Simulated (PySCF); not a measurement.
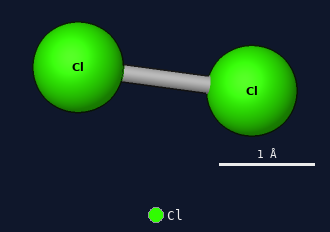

Fig. 1: The structure as given in the input (ball-and-stick view, seen at a tilt). Bond lengths as drawn: Cl–Cl 1.89 Å.

Single-point calculation of Cl2 (charge +1)

- system: Cl2, charge +1, multiplicity 2
- method: ROKS-pw6b95/sto-3g (PySCF 2.14.0)

### The input
```python
from pyscf import gto, dft

mol = gto.M(
    atom='Cl 0 0 0; Cl 0 0 1.891',
    basis='sto-3g',
    charge=1,
    spin=1,
    verbose=4,
)
mf = dft.ROKS(mol, xc='pw6b95')
mf.kernel()
mf.analyze()
print('orbital energies (hartree):', mf.mo_energy[..., max(0, mol.nelec[1]-3):mol.nelec[0]+3].round(4))
```

Launch command:
```bash
OMP_NUM_THREADS=1 python input.py
```

### What the program printed
```
PySCF version 2.14.0

[INPUT] verbose = 4
[INPUT] num. atoms = 2
[INPUT] num. electrons = 33
[INPUT] charge = 1
[INPUT] spin (= nelec alpha-beta = 2S) = 1
[INPUT] symmetry False subgroup None
[INPUT] Mole.unit = angstrom
[INPUT] Symbol           X                Y                Z      unit          X                Y                Z       unit  Magmom
[INPUT]  1 Cl     0.000000000000   0.000000000000   0.000000000000 AA    0.000000000000   0.000000000000   0.000000000000 Bohr   0.0
[INPUT]  2 Cl     0.000000000000   0.000000000000   1.891000000000 AA    0.000000000000   0.000000000000   3.573472101553 Bohr   0.0

nuclear repulsion = 80.873724989889
number of shells = 10
number of NR pGTOs = 54
number of NR cGTOs = 18
basis = sto-3g
ecp = {}

******** <class 'pyscf.dft.roks.ROKS'> ********
method = ROKS
initial guess = minao
damping factor = 0
level_shift factor = 0
DIIS = <class 'pyscf.scf.diis.CDIIS'>
diis_start_cycle = 1
diis_space = 8
diis_damp = 0
SCF conv_tol = 1e-09
SCF conv_tol_grad = None
SCF max_cycles = 50
direct_scf = True
direct_scf_tol = 1e-13
num. doubly occ = 16  num. singly occ = 1
XC library pyscf.dft.libxc version 7.0.0
    S. Lehtola, C. Steigemann, M. J.T. Oliveira, and M. A.L. Marques.,  SoftwareX 7, 1–5 (2018)
XC functionals = pw6b95
    Y. Zhao and D. G. Truhlar.,  J. Phys. Chem. A 109, 5656 (2005)
radial grids:
    Treutler-Ahlrichs [JCP 102, 346 (1995); DOI:10.1063/1.469408] (M4) radial grids

becke partition: Becke, JCP 88, 2547 (1988); DOI:10.1063/1.454033
pruning grids: <function nwchem_prune>
grids dens level: 3
symmetrized grids: False
atomic radii adjust function: <function treutler_atomic_radii_adjust>
small_rho_cutoff = 0
Set gradient conv threshold to 3.16228e-05
tot grids = 37760
init E= -910.700454348693
  HOMO = -0.347455416183554  LUMO = -0.116159626414801  gap/eV = 6.29388
cycle= 1 E= -910.594248716528  delta_E= 0.106  |g|= 0.134  |ddm|= 1.73
  HOMO = -0.622797573359035  LUMO = -0.410327298131592  gap/eV = 5.78161
cycle= 2 E= -910.605656089671  delta_E= -0.0114  |g|= 0.0178  |ddm|= 0.356
  HOMO = -0.614338804118076  LUMO = -0.400773447882901  gap/eV = 5.81141
cycle= 3 E= -910.605846527204  delta_E= -0.00019  |g|= 5.09e-05  |ddm|= 0.0407
  HOMO = -0.614363201045185  LUMO = -0.400737940635039  gap/eV = 5.81304
cycle= 4 E= -910.605846527766  delta_E= -5.61e-10  |g|= 7.66e-07  |ddm|= 6.41e-05
  HOMO = -0.614362646057926  LUMO = -0.40073812033742  gap/eV = 5.81302
```

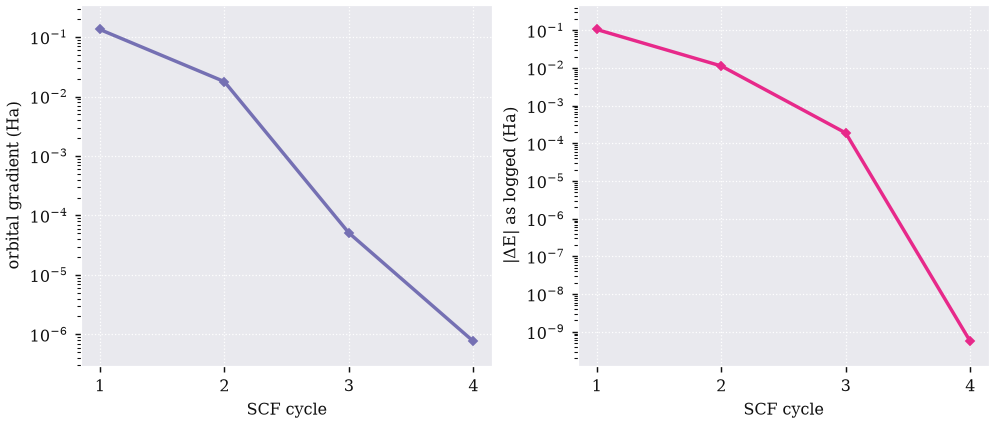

Fig. 2: Convergence of the self-consistent field: orbital gradient and size of the energy change against the SCF cycle. The residual falls at every step.

```
Extra cycle  E= -910.605846527767  delta_E= -9.09e-13  |g|= 1.43e-07  |ddm|= 6.84e-06
converged SCF energy = -910.605846527767
**** SCF Summaries ****
Total Energy =                        -910.605846527766630
Nuclear Repulsion Energy =              80.873724989888956
One-electron Energy =                -1403.804906215670599
Two-electron Energy =                  412.325334698015013
Two-electron Coulomb Energy =          468.746374815480351
DFT Exchange-Correlation Energy =      -56.421040117465310
HOMO-LUMO gap [eV] =                     5.813019432720095
**** MO energy ****
                Roothaan           | alpha              | beta
MO #1   energy= -101.466487452508  | -101.467799031963  | -101.465175873053  occ= 2
MO #2   energy= -101.466420057366  | -101.467731149721  | -101.465108965011  occ= 2
MO #3   energy= -9.95136102109896  | -9.95306736591039  | -9.94965467628751  occ= 2
MO #4   energy= -9.94858519081166  | -9.95026150704141  | -9.9469088745819   occ= 2
MO #5   energy= -7.69951311885945  | -7.70042702587398  | -7.6985992118449   occ= 2
MO #6   energy= -7.69723429389851  | -7.69813690677027  | -7.69633168102675  occ= 2
MO #7   energy= -7.68612568977913  | -7.6917262849258   | -7.68052509463168  occ= 2
MO #8   energy= -7.68495937764952  | -7.690557338729    | -7.67936141657004  occ= 2
MO #9   energy= -7.67733459878749  | -7.67819651238805  | -7.67647268518693  occ= 2
MO #10  energy= -7.67619764592175  | -7.6770550403793   | -7.67534025146419  occ= 2
MO #11  energy= -1.34773600139197  | -1.3575942491562   | -1.33787775362776  occ= 2
MO #12  energy= -1.092073526753    | -1.10788323397901  | -1.07626381952699  occ= 2
MO #13  energy= -0.823045314959715 | -0.830212655989207 | -0.815877973930224 occ= 2
MO #14  energy= -0.776272841648704 | -0.807290387784387 | -0.745255295513022 occ= 2
MO #15  energy= -0.770269447162819 | -0.775259792254894 | -0.765279102070717 occ= 2
MO #16  energy= -0.642984149870212 | -0.648614891918502 | -0.637353407821184 occ= 2
MO #17  energy= -0.614362646057926 | -0.682385850303406 | -0.546339441813975 occ= 1
MO #18  energy= -0.40073812033742  | -0.407624544250384 | -0.393851696424461 occ= 0
 ** Mulliken pop on meta-lowdin orthogonal AOs  **
 ** Mulliken pop  **
pop of  0 Cl 1s           2.00000
pop of  0 Cl 2s           1.99989
pop of  0 Cl 3s           1.96124
pop of  0 Cl 2px          2.00000
pop of  0 Cl 2py          1.99993
pop of  0 Cl 2pz          1.99958
pop of  0 Cl 3px          1.98243
pop of  0 Cl 3py          1.51764
pop of  0 Cl 3pz          1.03928
pop of  1 Cl 1s           2.00000
pop of  1 Cl 2s           1.99989
pop of  1 Cl 3s           1.96124
pop of  1 Cl 2px          2.00000
pop of  1 Cl 2py          1.99993
pop of  1 Cl 2pz          1.99958
pop of  1 Cl 3px          1.98243
pop of  1 Cl 3py          1.51764
pop of  1 Cl 3pz          1.03928
 ** Mulliken atomic charges  **
charge of    0Cl =      0.50000
charge of    1Cl =      0.50000

WARN: System has nonzero charge 1; the dipole moment is origin-dependent.
Location of origin: [0. 0. 0.]

Dipole moment(X, Y, Z, Debye):  0.00000, -0.00000,  4.54143
orbital energies (hartree): [-0.7763 -0.7703 -0.643  -0.6144 -0.4007]
```

### Key numbers

- outcome: converged
- SCF energy: −910.605847 hartree
- hardware: 1 CPU thread, shared host
- wall time: 1.1 s

Hardware: one thread of Intel Xeon 6975P-C. The machine was shared with other jobs.
